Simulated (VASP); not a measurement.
# Electron bands of Ta₂Se

Ta₂Se (space group P4/nmm, No. 129); a = 3.375 Å and c = 9.832 Å. The plot shows bands calculated in VASP with the PBEsol functional (9 × 9 × 3 k-points). Zero is the Fermi level.

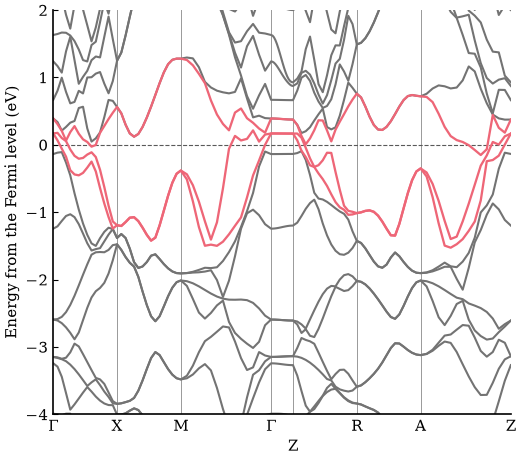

There is no gap: three bands pass through the Fermi level on the path. The lowest of them runs from −1.53 eV between A and Z (about 33 % of the way from A) to 0.17 eV at Γ. Another, higher up, runs from −1.42 eV between M and X (about 47 % of the way from M) to 0.21 eV between Γ and M (about 20 % of the way from Γ). Spin–orbit coupling is left out; with Ta in the crystal it would split and shift some of these bands, gaps included.

Cost of the run (VASP, SCF and bands, PBEsol, Ta2Se, 6 atoms, k-mesh 9×9×3, cutoff 400 eV): 64 s of wall time on 4 MPI ranks of Intel Xeon Platinum 8375C at 2.90GHz (Ice Lake), shared host.
